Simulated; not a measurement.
## Run report: Cu, single-point calculation

Cu (I4/mmm, 1 atom in the cell), computed with DFT PBE, scalar-relativistic, plane waves, norm-conserving potentials, no spin polarisation.

The structure derives from a Materials Project entry. It belongs to a series of runs on one base structure; here: potentials: norm-conserving potentials.

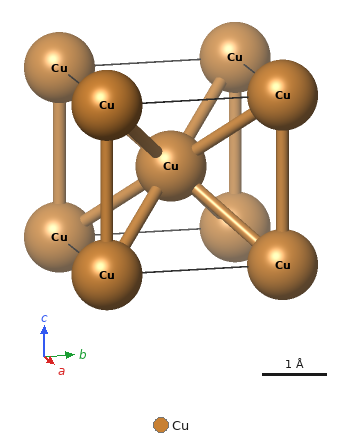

*The structure as given in the input (ball-and-stick view of the cell 2 times as large as that of the calculation, set on its symmetry axes, seen slightly off an axis).*

### Input
```yaml
crystal:
  lattice:
    - [-1.44279332, 1.44279332, 1.37608145]
    - [1.44279332, -1.44279332, 1.37608145]
    - [1.44279332, 1.44279332, -1.37608145]
  atoms:
    - { symbol: Cu, position: [0.0, 0.0, 0.0] }
basis: {}
kpoints:
  mp_grid: { grid: [20, 20, 20] }
hamiltonian:
  xc: pbe
  pseudopotentials: { kind: nc }
scf:
  occupations: { method: gaussian, width: 0.1 }
output:
  forces: true
  stress: true
  eigenvalues: true
```

Launched with:
```bash
dft run input.yaml --threads 1 --pin off --max-ram 2560MiB --backend cpu --events-out ev --progress --plain --runs-dir out
```

### What the program printed
```
Engine: dft, aarch64-unknown-linux-gnu
Pseudopotentials: kind: nc
Pseudopotential: Cu, nc, valence charge 19, recommended cutoff 1251.723767 eV (normal), Cu.nc.paw
Functional definition: PBE
  parameter kappa = 0.804
  parameter beta = 0.06672455060314922
  exchange = pbe_x(kappa = kappa, mu = beta*pi^2/3)
  correlation = pbe_c(beta = beta)
Crystal: 1 atoms, lattice volume = 11.458 Å³
Basis set: ecut = 1251.723767 eV, 1147 PW (Γ), exchange–correlation on 60×60×60 points (8 copies of the dense FFT grid, shifted against one another)
Bands: 14, of which v1, the nominal top of the filled ones, is band 10 counted from 1 (9 counted from 0)
Symmetry: 16 space group operations
Space group: I4/mmm (ITA 139), of the structure as read, at distance tolerance 2.3e-5 Å
k-points: 641 of 8000
Non-local potential: Cu, projectors of the file, l = 0: 2, l = 1: 2, l = 2: 2, l = 3: 1
Initial density: superposition of atomic densities (chi_scale 0.1, normalization cell)
Initial wavefunctions: pseudopotential atomic-orbital guess
Functional: x = pbe(κ = 0.804, μ = 0.2195149727645171), c = pbe(β = 0.06672455060314922)
SCF iter   1: F=—  HF=-5164.402135 eV  |F-HF|=—  |Δ(HF+E_count)|=         —  Δρ=2.10e-1  dr2=3.38e0  ethr=3.10e-3  ⟨swp⟩=4.8  Hψ=45177  notcnv=0
preconditioner: auto → none  [metal: Δε(μ)=0.021 eV  Ē_g=16.519 eV  σ=0.100 eV  W_gap=0.12  n_scr=0 (ndim 8)  ℏωp=36.4 eV  f_vac=0.000  D(μ)=0.29/eV (n_scr^D=0)]
SCF iter   2: F=—  HF=-5164.059315 eV  |F-HF|=—  |Δ(HF+E_count)|=   3.43e-1  Δρ=1.76e-1  dr2=1.72e0  ethr=3.10e-3  ⟨swp⟩=3.0  Hψ=26378  notcnv=0  defer=249
SCF iter   3: F=—  HF=-5163.600689 eV  |F-HF|=—  |Δ(HF+E_count)|=   4.59e-1  Δρ=2.38e-2  dr2=1.58e-2  ethr=3.10e-3  ⟨swp⟩=3.0  Hψ=22538  notcnv=0  defer=277
SCF iter   4: F=—  HF=-5163.596145 eV  |F-HF|=—  |Δ(HF+E_count)|=   4.54e-3  Δρ=3.50e-3  dr2=1.11e-3  ethr=8.33e-5  ⟨swp⟩=2.8  Hψ=16755  notcnv=0  defer=277
SCF iter   5: F=—  HF=-5163.595953 eV  |F-HF|=—  |Δ(HF+E_count)|=   1.92e-4  Δρ=7.23e-4  dr2=2.79e-5  ethr=5.85e-6  ⟨swp⟩=2.4  Hψ=11598  notcnv=0  defer=277
SCF iter   6: F=—  HF=-5163.595946 eV  |F-HF|=—  |Δ(HF+E_count)|=   7.38e-6  Δρ=7.64e-5  dr2=3.31e-7  ethr=1.47e-7  ⟨swp⟩=1.6  Hψ=10529  notcnv=0  defer=277
SCF iter   7: F=-5163.595945 eV  HF=-5163.595945 eV  |F-HF|=2.37e-10  |Δ(HF+E_count)|=   7.17e-8  Δρ=4.64e-6  dr2=4.33e-10  ethr=5.26e-10  ⟨swp⟩=6.9  Hψ=39399  notcnv=0
SCF 1 converged in 7 iterations: F = -5163.595945 eV  dr2 = 4.33e-10
```

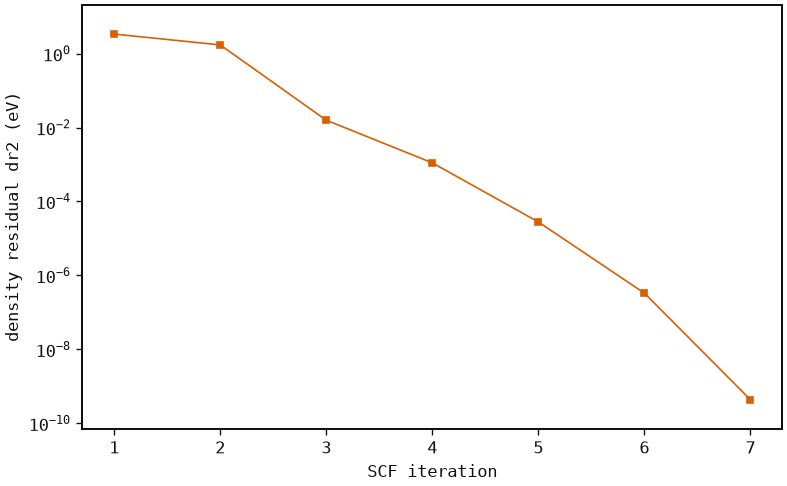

*Convergence of the self-consistent field: density residual dr2 against the SCF iteration.*

The residual falls at every step.

```
SCF converged after 7 iterations
Free energy (F): -5163.595945 eV
Harris-Foulkes:  -5163.595945 eV  (|F-HF|=2.37e-10)
Internal energy: -5163.593727 eV  (E = F + TS)
E sigma→0 (E₀):  -5163.594836 eV
Entropy (-TS):   -0.002218 eV (-2.218 meV/atom)
Fermi energy:    18.045262 eV
--- Per-component energies (eV) ---
  E_band       = -337.067321
  E_kinetic    = 2372.439075
  E_local      = -4174.392719  (includes V_loc(G=0)·N_el)
  E_nonlocal   = -914.634597
  E_hartree    = 1518.349538
  E_xc         = -635.420373
  E_vxc        = -657.178232  (∫ρ·V_xc dr)
  E_ewald      = -3329.934651
  E_smearing   = -0.002218  (= −TS)
  E_closure    = -0.000000  (closes the sum)
  Σ components = -5163.595945   (vs F -5163.595945, Δ=0.00e0)
--- Forces (eV/Å), atoms counted from 1 ---
  atom   1  Cu     0.00000000     0.00000000    -0.00000000
  max |Σ_I F_I| component: 3.94e-31 eV/Å
--- Stress (GPa, compression-positive) ---
        7.504166       0.000000       0.000000
        0.000000       7.504166      -0.000000
        0.000000       0.000000       7.047067
  P = ⅓ Tr σ = 7.3518 GPa (73.518 kbar)
--- Band table (eV; the first three rows and the last of 641) ---
  k-point 0: bands = ["-94.6312", "-51.9424", "-51.9369", "-51.9369", "8.3831", "14.7261", "14.9246", "14.9246", "15.8160", "16.0296", "42.9027", "42.9027", "44.1554", "46.8918"]
  k-point 1: bands = ["-94.6307", "-51.9434", "-51.9400", "-51.9368", "8.4787", "14.7279", "14.9078", "14.9622", "15.7966", "16.0277", "41.5901", "42.8558", "43.9066", "45.8041"]
  k-point 2: bands = ["-94.6295", "-51.9490", "-51.9464", "-51.9365", "8.7629", "14.7298", "14.8593", "15.0725", "15.7461", "16.0224", "39.1051", "42.4593", "43.3449", "44.8132"]
  k-point 640: bands = ["-94.5994", "-52.0350", "-52.0350", "-52.0288", "13.2086", "13.2545", "16.5038", "16.5038", "16.5546", "25.7107", "25.7107", "27.5559", "31.3938", "32.0192"]
```

### Key numbers

```csv
quantity,value
outcome,converged
space group (tolerance 0.01 Å),I4/mmm (139)
electrons treated,19
free energy,−5163.5959 eV
Fermi energy,18.045 eV
gap on the k-point mesh,none (metallic)
pressure,7.35 GPa
largest force (length of the vector),under 0.001 eV/Å
hardware,"1 thread of Arm Neoverse V1, 24 GiB of memory available, shared host"
wall time,22 s
peak memory,0.53 GiB
```

### Remarks

The cell is under a pressure of 7.4 GPa at this level, so it is not at its equilibrium volume.
